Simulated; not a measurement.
## Run report: CH9NOSi, geometry relaxation (part 1 of 3)

The run: geometry relaxation of CH9NOSi. Method and program: RKS PBE0-D4/def2-TZVP.

The geometry is a transition state displaced along its imaginary mode. The reaction was set up to form Si1–O7 and C2–H6 and to break Si1–C2 and H6–O7 (atoms counted from 1 in the order of the input); sticks are drawn by distance alone. Figures and captions count atoms from 1; the log counts them from 0 in places.

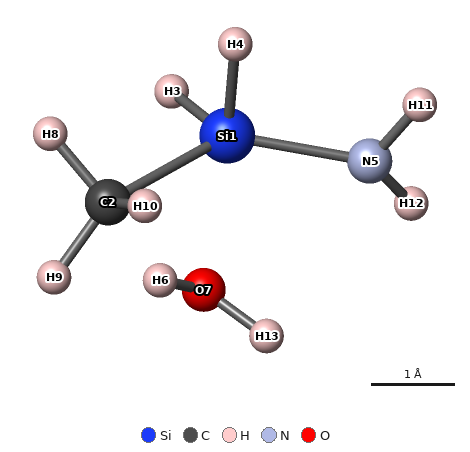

*The structure as given in the input (ball-and-stick view, seen at a tilt; atoms are numbered from 1 in the order of the input).*

Bond lengths as drawn: C–H 1.09 to 1.12 Å, C–Si 2.03 Å, H–N 1.01 Å, H–O 0.88 to 0.97 Å, H–Si 1.46 to 1.50 Å and N–Si 1.75 Å.

### Summary

- outcome: converged
- total energy: −12593.3493 eV
- mean-field energy: −12593.1697 eV
- dispersion energy: −0.1796 eV
- SCF solution under orbital rotations: stable
- largest force (length of the vector) at the end: 0.005 eV/Å
- dipole moment: 2.24 D
- hardware: 4 threads of Arm Neoverse V1, 23 GiB of memory available, shared host
- wall time: 3.9 min (CPU time 15 min)
- peak memory: 0.46 GiB

### Input file
```yaml
crystal:
  periodic: [false, false, false]
  atoms:
    - {symbol: Si, position_ang: [-0.325301, 0.447661, 0.450699]}
    - {symbol: C, position_ang: [-0.030269, -1.564565, 0.422132]}
    - {symbol: H, position_ang: [-1.803485, 0.680585, 0.437613]}
    - {symbol: H, position_ang: [0.093406, 0.440358, 1.852898]}
    - {symbol: N, position_ang: [0.696586, 1.783217, -0.047860]}
    - {symbol: H, position_ang: [-0.307401, -0.768289, -1.052837]}
    - {symbol: O, position_ang: [-0.485194, -0.043349, -1.526415]}
    - {symbol: H, position_ang: [-0.744611, -1.816712, 1.200954]}
    - {symbol: H, position_ang: [-0.172275, -2.371341, -0.344447]}
    - {symbol: H, position_ang: [0.987975, -1.704369, 0.789012]}
    - {symbol: H, position_ang: [1.162658, 2.292146, 0.690581]}
    - {symbol: H, position_ang: [0.622761, 2.356272, -0.876345]}
    - {symbol: H, position_ang: [0.305149, 0.268485, -1.995986]}
basis:
  gaussian: {orbitals: def2-TZVP}
hamiltonian: {xc: pbe0, dispersion: d4}
relax: {f_tol: 0.005, max_steps: 200}
```

Launched with:
```bash
dft run in.yaml --threads 4 --pin off --events-out ev --progress --plain --max-ram 9574MiB
```

### The program's output
```
Functional definition: PBE0
  name "PBE0"
  cite "Adamo & Barone, J. Chem. Phys. 110, 6158 (1999) doi:10.1063/1.478522"
  cite "Perdew, Burke & Ernzerhof, Phys. Rev. Lett. 77, 3865 (1996) doi:10.1103/PhysRevLett.77.3865"
  parent pbe
  parameter a = 0.25
  parameter kappa = 0.804
  parameter beta = 0.06672455060314922
  exchange = (1 - a)*pbe_x(kappa = kappa, mu = beta*pi^2/3) + a*exact_x
  correlation = pbe_c(beta = beta)
1150 factors; their error is unknown
mean field evaluation 1: about -12578.7743 eV, gradient 8.2e1 eV
mean field evaluation 2: about -12568.9349 eV, gradient 1.0e2 eV
mean field evaluation 4: about -12591.2226 eV, gradient 5.2e0 eV
mean field evaluation 8: about -12591.2880 eV, gradient 7.3e-2 eV
mean field evaluation 16: about -12591.3192 eV, gradient 2.6e-5 eV
mean field -12591.31924523 eV, -462.7224475596 hartree, gradient 2.6e-5 eV, S^2 0.000000; 0 other end points of the search recorded, 0 dependent functions left out
the calculation of the forces begins
reference -12591.31927631 eV, -462.7224487015 hartree; 22, 22 occupied and 162, 162 virtual orbitals, 1150 factors
relax step   1: F+E_penalty+E_count = -12591.51334256 eV  Δ(F+E_penalty+E_count) = +0.000e0 eV  max|allowed force component| = 6.101e0 eV/Å  Δτ_max = 0.0000 Å  (27 SCF iters, accepted)
these checks for a lower state are left out or cut short: starts, cluster_reference, orbital_swaps, neighbouring_geometries, increment
1150 factors; their error is unknown
mean field -12592.05941859 eV, -462.7496484288 hartree, gradient 1.3e-5 eV, S^2 0.000000; 0 other end points of the search recorded, 0 dependent functions left out
the calculation of the forces begins
reference -12592.05944967 eV, -462.7496495710 hartree; 22, 22 occupied and 162, 162 virtual orbitals, 1150 factors
relax step   2: F+E_penalty+E_count = -12592.25418427 eV  Δ(F+E_penalty+E_count) = -7.408e-1 eV  max|allowed force component| = 9.912e-1 eV/Å  Δτ_max = 0.1699 Å  (30 SCF iters, accepted)
[... from here on the SCF iterations and repeated set-up lines of each step are left out, up to the last step ...]
relax step   3: F+E_penalty+E_count = -12592.52456753 eV  Δ(F+E_penalty+E_count) = -2.704e-1 eV  max|allowed force component| = 1.496e0 eV/Å  Δτ_max = 0.1985 Å  (30 SCF iters, accepted)
relax step   4: F+E_penalty+E_count = -12592.77159442 eV  Δ(F+E_penalty+E_count) = -2.470e-1 eV  max|allowed force component| = 1.255e0 eV/Å  Δτ_max = 0.1960 Å  (29 SCF iters, accepted)
relax step   5: F+E_penalty+E_count = -12592.96259026 eV  Δ(F+E_penalty+E_count) = -1.910e-1 eV  max|allowed force component| = 8.846e-1 eV/Å  Δτ_max = 0.1949 Å  (29 SCF iters, accepted)
relax step   6: F+E_penalty+E_count = -12593.01966884 eV  Δ(F+E_penalty+E_count) = -5.708e-2 eV  max|allowed force component| = 1.545e0 eV/Å  Δτ_max = 0.1948 Å  (29 SCF iters, accepted)
relax step   7: F+E_penalty+E_count = -12593.06629948 eV  Δ(F+E_penalty+E_count) = -4.663e-2 eV  max|allowed force component| = 8.748e-1 eV/Å  Δτ_max = 0.1993 Å  (29 SCF iters, accepted)
relax step   8: F+E_penalty+E_count = -12593.01857456 eV  Δ(F+E_penalty+E_count) = +4.772e-2 eV  max|allowed force component| = 2.302e0 eV/Å  Δτ_max = 0.1944 Å  (36 SCF iters, rejected (line search))
relax step   9: F+E_penalty+E_count = -12593.10352782 eV  Δ(F+E_penalty+E_count) = -3.723e-2 eV  max|allowed force component| = 5.352e-1 eV/Å  Δτ_max = 0.0972 Å  (28 SCF iters, accepted)
relax step  10: F+E_penalty+E_count = -12593.13349166 eV  Δ(F+E_penalty+E_count) = -2.996e-2 eV  max|allowed force component| = 3.330e-1 eV/Å  Δτ_max = 0.1000 Å  (27 SCF iters, accepted)
relax step  11: F+E_penalty+E_count = -12593.16364596 eV  Δ(F+E_penalty+E_count) = -3.015e-2 eV  max|allowed force component| = 2.552e-1 eV/Å  Δτ_max = 0.1500 Å  (28 SCF iters, accepted)
relax step  12: F+E_penalty+E_count = -12593.17309506 eV  Δ(F+E_penalty+E_count) = -9.449e-3 eV  max|allowed force component| = 2.808e-1 eV/Å  Δτ_max = 0.0663 Å  (29 SCF iters, accepted)
relax step  13: F+E_penalty+E_count = -12593.12994376 eV  Δ(F+E_penalty+E_count) = +4.315e-2 eV  max|allowed force component| = 1.667e0 eV/Å  Δτ_max = 0.1963 Å  (36 SCF iters, rejected (line search))
relax step  14: F+E_penalty+E_count = -12593.18618064 eV  Δ(F+E_penalty+E_count) = -1.309e-2 eV  max|allowed force component| = 4.152e-1 eV/Å  Δτ_max = 0.0981 Å  (29 SCF iters, accepted)
relax step  15: F+E_penalty+E_count = -12593.19758263 eV  Δ(F+E_penalty+E_count) = -1.140e-2 eV  max|allowed force component| = 4.899e-1 eV/Å  Δτ_max = 0.0975 Å  (30 SCF iters, accepted)
relax step  16: F+E_penalty+E_count = -12593.22563456 eV  Δ(F+E_penalty+E_count) = -2.805e-2 eV  max|allowed force component| = 3.086e-1 eV/Å  Δτ_max = 0.1500 Å  (29 SCF iters, accepted)
relax step  17: F+E_penalty+E_count = -12593.24219886 eV  Δ(F+E_penalty+E_count) = -1.656e-2 eV  max|allowed force component| = 9.575e-1 eV/Å  Δτ_max = 0.1997 Å  (29 SCF iters, accepted)
relax step  18: F+E_penalty+E_count = -12593.28150611 eV  Δ(F+E_penalty+E_count) = -3.931e-2 eV  max|allowed force component| = 1.724e-1 eV/Å  Δτ_max = 0.1999 Å  (29 SCF iters, accepted)
relax step  19: F+E_penalty+E_count = -12593.29433141 eV  Δ(F+E_penalty+E_count) = -1.283e-2 eV  max|allowed force component| = 4.818e-1 eV/Å  Δτ_max = 0.1999 Å  (35 SCF iters, accepted)
relax step  20: F+E_penalty+E_count = -12593.27912366 eV  Δ(F+E_penalty+E_count) = +1.521e-2 eV  max|allowed force component| = 2.435e-1 eV/Å  Δτ_max = 0.1792 Å  (29 SCF iters, rejected (line search))
relax step  21: F+E_penalty+E_count = -12593.30527473 eV  Δ(F+E_penalty+E_count) = -1.094e-2 eV  max|allowed force component| = 2.185e-1 eV/Å  Δτ_max = 0.0882 Å  (29 SCF iters, accepted)
relax step  22: F+E_penalty+E_count = -12593.31351588 eV  Δ(F+E_penalty+E_count) = -8.241e-3 eV  max|allowed force component| = 1.312e-1 eV/Å  Δτ_max = 0.1000 Å  (29 SCF iters, accepted)
relax step  23: F+E_penalty+E_count = -12593.31949306 eV  Δ(F+E_penalty+E_count) = -5.977e-3 eV  max|allowed force component| = 6.471e-2 eV/Å  Δτ_max = 0.1500 Å  (29 SCF iters, accepted)
relax step  24: F+E_penalty+E_count = -12593.30305019 eV  Δ(F+E_penalty+E_count) = +1.644e-2 eV  max|allowed force component| = 5.396e-1 eV/Å  Δτ_max = 0.2000 Å  (29 SCF iters, rejected (line search))
relax step  25: F+E_penalty+E_count = -12593.32005847 eV  Δ(F+E_penalty+E_count) = -5.654e-4 eV  max|allowed force component| = 1.222e-1 eV/Å  Δτ_max = 0.1000 Å  (30 SCF iters, accepted)
relax step  26: F+E_penalty+E_count = -12593.32466968 eV  Δ(F+E_penalty+E_count) = -4.611e-3 eV  max|allowed force component| = 1.671e-1 eV/Å  Δτ_max = 0.0551 Å  (30 SCF iters, accepted)
relax step  27: F+E_penalty+E_count = -12593.32482378 eV  Δ(F+E_penalty+E_count) = -1.541e-4 eV  max|allowed force component| = 1.835e-1 eV/Å  Δτ_max = 0.0057 Å  (31 SCF iters, accepted)
relax step  28: F+E_penalty+E_count = -12593.20897144 eV  Δ(F+E_penalty+E_count) = +1.159e-1 eV  max|allowed force component| = 2.456e0 eV/Å  Δτ_max = 0.1961 Å  (36 SCF iters, rejected (line search))
relax step  29: F+E_penalty+E_count = -12593.32609165 eV  Δ(F+E_penalty+E_count) = -1.268e-3 eV  max|allowed force component| = 1.449e-1 eV/Å  Δτ_max = 0.0472 Å  (30 SCF iters, accepted)
relax step  30: F+E_penalty+E_count = -12593.32962435 eV  Δ(F+E_penalty+E_count) = -3.533e-3 eV  max|allowed force component| = 1.190e-1 eV/Å  Δτ_max = 0.1000 Å  (29 SCF iters, accepted)
relax step  31: F+E_penalty+E_count = -12593.33056146 eV  Δ(F+E_penalty+E_count) = -9.371e-4 eV  max|allowed force component| = 4.416e-2 eV/Å  Δτ_max = 0.0272 Å  (29 SCF iters, accepted)
relax step  32: F+E_penalty+E_count = -12593.32187215 eV  Δ(F+E_penalty+E_count) = +8.689e-3 eV  max|allowed force component| = 8.082e-1 eV/Å  Δτ_max = 0.1001 Å  (29 SCF iters, rejected (line search))
relax step  33: F+E_penalty+E_count = -12593.33119851 eV  Δ(F+E_penalty+E_count) = -6.371e-4 eV  max|allowed force component| = 2.861e-2 eV/Å  Δτ_max = 0.0501 Å  (30 SCF iters, accepted)
relax step  34: F+E_penalty+E_count = -12593.33132541 eV  Δ(F+E_penalty+E_count) = -1.269e-4 eV  max|allowed force component| = 2.767e-2 eV/Å  Δτ_max = 0.0076 Å  (30 SCF iters, accepted)
relax step  35: F+E_penalty+E_count = -12593.33209271 eV  Δ(F+E_penalty+E_count) = -7.673e-4 eV  max|allowed force component| = 2.166e-2 eV/Å  Δτ_max = 0.0481 Å  (30 SCF iters, accepted)
relax step  36: F+E_penalty+E_count = -12593.31213082 eV  Δ(F+E_penalty+E_count) = +1.996e-2 eV  max|allowed force component| = 1.144e0 eV/Å  Δτ_max = 0.1342 Å  (28 SCF iters, rejected (line search))
relax step  37: F+E_penalty+E_count = -12593.33254878 eV  Δ(F+E_penalty+E_count) = -4.561e-4 eV  max|allowed force component| = 1.109e-2 eV/Å  Δτ_max = 0.0607 Å  (29 SCF iters, accepted)
relax step  38: F+E_penalty+E_count = -12593.32885299 eV  Δ(F+E_penalty+E_count) = +3.696e-3 eV  max|allowed force component| = 5.186e-1 eV/Å  Δτ_max = 0.0978 Å  (30 SCF iters, rejected (line search))
relax step  39: F+E_penalty+E_count = -12593.33261830 eV  Δ(F+E_penalty+E_count) = -6.953e-5 eV  max|allowed force component| = 2.678e-2 eV/Å  Δτ_max = 0.0106 Å  (29 SCF iters, accepted)
relax step  40: F+E_penalty+E_count = -12593.33276559 eV  Δ(F+E_penalty+E_count) = -1.473e-4 eV  max|allowed force component| = 5.395e-2 eV/Å  Δτ_max = 0.0407 Å  (29 SCF iters, accepted)
relax step  41: F+E_penalty+E_count = -12593.33281089 eV  Δ(F+E_penalty+E_count) = -4.530e-5 eV  max|allowed force component| = 1.033e-1 eV/Å  Δτ_max = 0.0314 Å  (29 SCF iters, accepted)
relax step  42: F+E_penalty+E_count = -12593.33300948 eV  Δ(F+E_penalty+E_count) = -1.986e-4 eV  max|allowed force component| = 4.213e-2 eV/Å  Δτ_max = 0.0131 Å  (30 SCF iters, accepted)
relax step  43: F+E_penalty+E_count = -12593.33315722 eV  Δ(F+E_penalty+E_count) = -1.477e-4 eV  max|allowed force component| = 7.134e-3 eV/Å  Δτ_max = 0.0262 Å  (29 SCF iters, accepted)
relax step  44: F+E_penalty+E_count = -12593.32643812 eV  Δ(F+E_penalty+E_count) = +6.719e-3 eV  max|allowed force component| = 6.051e-1 eV/Å  Δτ_max = 0.1297 Å  (28 SCF iters, rejected (line search))
relax step  45: F+E_penalty+E_count = -12593.33318235 eV  Δ(F+E_penalty+E_count) = -2.513e-5 eV  max|allowed force component| = 8.243e-3 eV/Å  Δτ_max = 0.0046 Å  (31 SCF iters, accepted)
relax step  46: F+E_penalty+E_count = -12593.33330240 eV  Δ(F+E_penalty+E_count) = -1.201e-4 eV  max|allowed force component| = 3.285e-2 eV/Å  Δτ_max = 0.0353 Å  (29 SCF iters, accepted)
relax step  47: F+E_penalty+E_count = -12593.33308835 eV  Δ(F+E_penalty+E_count) = +2.140e-4 eV  max|allowed force component| = 1.525e-1 eV/Å  Δτ_max = 0.0489 Å  (30 SCF iters, rejected (line search))
relax step  48: F+E_penalty+E_count = -12593.33336987 eV  Δ(F+E_penalty+E_count) = -6.747e-5 eV  max|allowed force component| = 1.317e-2 eV/Å  Δτ_max = 0.0126 Å  (29 SCF iters, accepted)
relax step  49: F+E_penalty+E_count = -12593.33335332 eV  Δ(F+E_penalty+E_count) = +1.656e-5 eV  max|allowed force component| = 1.031e-1 eV/Å  Δτ_max = 0.0508 Å  (29 SCF iters, rejected (line search))
relax step  50: F+E_penalty+E_count = -12593.33336252 eV  Δ(F+E_penalty+E_count) = +7.351e-6 eV  max|allowed force component| = 2.948e-2 eV/Å  Δτ_max = 0.0254 Å  (29 SCF iters, rejected (line search))
relax step  51: F+E_penalty+E_count = -12593.33343150 eV  Δ(F+E_penalty+E_count) = -6.163e-5 eV  max|allowed force component| = 4.463e-3 eV/Å  Δτ_max = 0.0124 Å  (30 SCF iters, accepted)
relax step  52: F+E_penalty+E_count = -12593.33351126 eV  Δ(F+E_penalty+E_count) = -7.975e-5 eV  max|allowed force component| = 5.916e-2 eV/Å  Δτ_max = 0.0366 Å  (29 SCF iters, accepted)
relax step  53: F+E_penalty+E_count = -12593.33360473 eV  Δ(F+E_penalty+E_count) = -9.347e-5 eV  max|allowed force component| = 4.595e-2 eV/Å  Δτ_max = 0.0180 Å  (30 SCF iters, accepted)
relax step  54: F+E_penalty+E_count = -12593.33369913 eV  Δ(F+E_penalty+E_count) = -9.440e-5 eV  max|allowed force component| = 4.311e-2 eV/Å  Δτ_max = 0.0350 Å  (29 SCF iters, accepted)
relax step  55: F+E_penalty+E_count = -12593.33309552 eV  Δ(F+E_penalty+E_count) = +6.036e-4 eV  max|allowed force component| = 2.224e-1 eV/Å  Δτ_max = 0.0620 Å  (30 SCF iters, rejected (line search))
relax step  56: F+E_penalty+E_count = -12593.33356041 eV  Δ(F+E_penalty+E_count) = +1.387e-4 eV  max|allowed force component| = 3.295e-2 eV/Å  Δτ_max = 0.0308 Å  (30 SCF iters, rejected (line search))
relax step  57: F+E_penalty+E_count = -12593.33381771 eV  Δ(F+E_penalty+E_count) = -1.186e-4 eV  max|allowed force component| = 3.708e-2 eV/Å  Δτ_max = 0.0152 Å  (30 SCF iters, accepted)
relax step  58: F+E_penalty+E_count = -12593.33383504 eV  Δ(F+E_penalty+E_count) = -1.733e-5 eV  max|allowed force component| = 9.156e-2 eV/Å  Δτ_max = 0.0414 Å  (30 SCF iters, accepted)
relax step  59: F+E_penalty+E_count = -12593.33405576 eV  Δ(F+E_penalty+E_count) = -2.207e-4 eV  max|allowed force component| = 1.174e-2 eV/Å  Δτ_max = 0.0093 Å  (30 SCF iters, accepted)
relax step  60: F+E_penalty+E_count = -12593.33419649 eV  Δ(F+E_penalty+E_count) = -1.407e-4 eV  max|allowed force component| = 4.360e-2 eV/Å  Δτ_max = 0.0283 Å  (29 SCF iters, accepted)
relax step  61: F+E_penalty+E_count = -12593.33344259 eV  Δ(F+E_penalty+E_count) = +7.539e-4 eV  max|allowed force component| = 2.795e-1 eV/Å  Δτ_max = 0.0595 Å  (30 SCF iters, rejected (line search))
relax step  62: F+E_penalty+E_count = -12593.33430819 eV  Δ(F+E_penalty+E_count) = -1.117e-4 eV  max|allowed force component| = 4.469e-2 eV/Å  Δτ_max = 0.0298 Å  (30 SCF iters, accepted)
relax step  63: F+E_penalty+E_count = -12593.33434218 eV  Δ(F+E_penalty+E_count) = -3.398e-5 eV  max|allowed force component| = 7.978e-2 eV/Å  Δτ_max = 0.0158 Å  (30 SCF iters, accepted)
relax step  64: F+E_penalty+E_count = -12593.33466468 eV  Δ(F+E_penalty+E_count) = -3.225e-4 eV  max|allowed force component| = 1.229e-1 eV/Å  Δτ_max = 0.0441 Å  (29 SCF iters, accepted)
relax step  65: F+E_penalty+E_count = -12593.33486005 eV  Δ(F+E_penalty+E_count) = -1.954e-4 eV  max|allowed force component| = 3.320e-2 eV/Å  Δτ_max = 0.0120 Å  (30 SCF iters, accepted)
relax step  66: F+E_penalty+E_count = -12593.33607806 eV  Δ(F+E_penalty+E_count) = -1.218e-3 eV  max|allowed force component| = 2.134e-2 eV/Å  Δτ_max = 0.0988 Å  (29 SCF iters, accepted)
relax step  67: F+E_penalty+E_count = -12593.33535188 eV  Δ(F+E_penalty+E_count) = +7.262e-4 eV  max|allowed force component| = 3.716e-1 eV/Å  Δτ_max = 0.0651 Å  (30 SCF iters, rejected (line search))
relax step  68: F+E_penalty+E_count = -12593.33656523 eV  Δ(F+E_penalty+E_count) = -4.872e-4 eV  max|allowed force component| = 1.813e-2 eV/Å  Δτ_max = 0.0325 Å  (30 SCF iters, accepted)
relax step  69: F+E_penalty+E_count = -12593.32682104 eV  Δ(F+E_penalty+E_count) = +9.744e-3 eV  max|allowed force component| = 9.114e-1 eV/Å  Δτ_max = 0.0992 Å  (30 SCF iters, rejected (line search))
relax step  70: F+E_penalty+E_count = -12593.33737244 eV  Δ(F+E_penalty+E_count) = -8.072e-4 eV  max|allowed force component| = 7.160e-2 eV/Å  Δτ_max = 0.0496 Å  (30 SCF iters, accepted)
relax step  71: F+E_penalty+E_count = -12593.33777912 eV  Δ(F+E_penalty+E_count) = -4.067e-4 eV  max|allowed force component| = 2.037e-1 eV/Å  Δτ_max = 0.0488 Å  (30 SCF iters, accepted)
relax step  72: F+E_penalty+E_count = -12593.34004303 eV  Δ(F+E_penalty+E_count) = -2.264e-3 eV  max|allowed force component| = 4.915e-2 eV/Å  Δτ_max = 0.0750 Å  (30 SCF iters, accepted)
relax step  73: F+E_penalty+E_count = -12593.30503368 eV  Δ(F+E_penalty+E_count) = +3.501e-2 eV  max|allowed force component| = 8.656e-1 eV/Å  Δτ_max = 0.0726 Å  (29 SCF iters, rejected (line search))
relax step  74: F+E_penalty+E_count = -12593.34096090 eV  Δ(F+E_penalty+E_count) = -9.179e-4 eV  max|allowed force component| = 5.438e-2 eV/Å  Δτ_max = 0.0363 Å  (29 SCF iters, accepted)
relax step  75: F+E_penalty+E_count = -12593.34132793 eV  Δ(F+E_penalty+E_count) = -3.670e-4 eV  max|allowed force component| = 2.714e-1 eV/Å  Δτ_max = 0.0548 Å  (30 SCF iters, accepted)
relax step  76: F+E_penalty+E_count = -12593.34329340 eV  Δ(F+E_penalty+E_count) = -1.965e-3 eV  max|allowed force component| = 1.032e-1 eV/Å  Δτ_max = 0.0844 Å  (30 SCF iters, accepted)
relax step  77: F+E_penalty+E_count = -12593.34128153 eV  Δ(F+E_penalty+E_count) = +2.012e-3 eV  max|allowed force component| = 1.399e-1 eV/Å  Δτ_max = 0.0580 Å  (30 SCF iters, rejected (line search))
relax step  78: F+E_penalty+E_count = -12593.34434424 eV  Δ(F+E_penalty+E_count) = -1.051e-3 eV  max|allowed force component| = 2.993e-2 eV/Å  Δτ_max = 0.0283 Å  (29 SCF iters, accepted)
relax step  79: F+E_penalty+E_count = -12593.34562774 eV  Δ(F+E_penalty+E_count) = -1.283e-3 eV  max|allowed force component| = 3.447e-2 eV/Å  Δτ_max = 0.0633 Å  (30 SCF iters, accepted)
relax step  80: F+E_penalty+E_count = -12593.34672790 eV  Δ(F+E_penalty+E_count) = -1.100e-3 eV  max|allowed force component| = 8.193e-2 eV/Å  Δτ_max = 0.0949 Å  (30 SCF iters, accepted)
relax step  81: F+E_penalty+E_count = -12593.34782126 eV  Δ(F+E_penalty+E_count) = -1.093e-3 eV  max|allowed force component| = 3.287e-2 eV/Å  Δτ_max = 0.0732 Å  (29 SCF iters, accepted)
relax step  82: F+E_penalty+E_count = -12593.34215647 eV  Δ(F+E_penalty+E_count) = +5.665e-3 eV  max|allowed force component| = 5.426e-1 eV/Å  Δτ_max = 0.1083 Å  (30 SCF iters, rejected (line search))
relax step  83: F+E_penalty+E_count = -12593.34803031 eV  Δ(F+E_penalty+E_count) = -2.090e-4 eV  max|allowed force component| = 4.339e-2 eV/Å  Δτ_max = 0.0429 Å  (29 SCF iters, accepted)
relax step  84: F+E_penalty+E_count = -12593.34837366 eV  Δ(F+E_penalty+E_count) = -3.434e-4 eV  max|allowed force component| = 3.797e-2 eV/Å  Δτ_max = 0.0262 Å  (30 SCF iters, accepted)
relax step  85: F+E_penalty+E_count = -12593.34864276 eV  Δ(F+E_penalty+E_count) = -2.691e-4 eV  max|allowed force component| = 4.417e-2 eV/Å  Δτ_max = 0.0414 Å  (29 SCF iters, accepted)
relax step  86: F+E_penalty+E_count = -12593.34883050 eV  Δ(F+E_penalty+E_count) = -1.877e-4 eV  max|allowed force component| = 5.367e-2 eV/Å  Δτ_max = 0.0278 Å  (30 SCF iters, accepted)
relax step  87: F+E_penalty+E_count = -12593.34894907 eV  Δ(F+E_penalty+E_count) = -1.186e-4 eV  max|allowed force component| = 4.044e-2 eV/Å  Δτ_max = 0.0167 Å  (30 SCF iters, accepted)
relax step  88: F+E_penalty+E_count = -12593.34907728 eV  Δ(F+E_penalty+E_count) = -1.282e-4 eV  max|allowed force component| = 3.008e-2 eV/Å  Δτ_max = 0.0269 Å  (30 SCF iters, accepted)
relax step  89: F+E_penalty+E_count = -12593.34916207 eV  Δ(F+E_penalty+E_count) = -8.479e-5 eV  max|allowed force component| = 3.291e-2 eV/Å  Δτ_max = 0.0309 Å  (28 SCF iters, accepted)
relax step  90: F+E_penalty+E_count = -12593.34919829 eV  Δ(F+E_penalty+E_count) = -3.622e-5 eV  max|allowed force component| = 2.993e-2 eV/Å  Δτ_max = 0.0145 Å  (30 SCF iters, accepted)
relax step  91: F+E_penalty+E_count = -12593.34922888 eV  Δ(F+E_penalty+E_count) = -3.060e-5 eV  max|allowed force component| = 1.307e-2 eV/Å  Δτ_max = 0.0159 Å  (30 SCF iters, accepted)
relax step  92: F+E_penalty+E_count = -12593.34924336 eV  Δ(F+E_penalty+E_count) = -1.447e-5 eV  max|allowed force component| = 8.912e-3 eV/Å  Δτ_max = 0.0032 Å  (31 SCF iters, accepted)
these checks for a lower state are left out or cut short: starts, cluster_reference, orbital_swaps, neighbouring_geometries, increment
1150 factors; their error is unknown
mean field -12593.16962484 eV, -462.7904477560 hartree, gradient 1.7e-5 eV, S^2 0.000000; 0 other end points of the search recorded, 0 dependent functions left out
the calculation of the forces begins
reference -12593.16965829 eV, -462.7904489852 hartree; 22, 22 occupied and 162, 162 virtual orbitals, 1150 factors
relax step  93: F+E_penalty+E_count = -12593.34924629 eV  Δ(F+E_penalty+E_count) = -2.937e-6 eV  max|allowed force component| = 4.414e-3 eV/Å  Δτ_max = 0.0014 Å  (31 SCF iters, accepted)
1150 factors; their error is unknown
mean field evaluation 672: about -12593.1696 eV, gradient 1.7e-5 eV
```
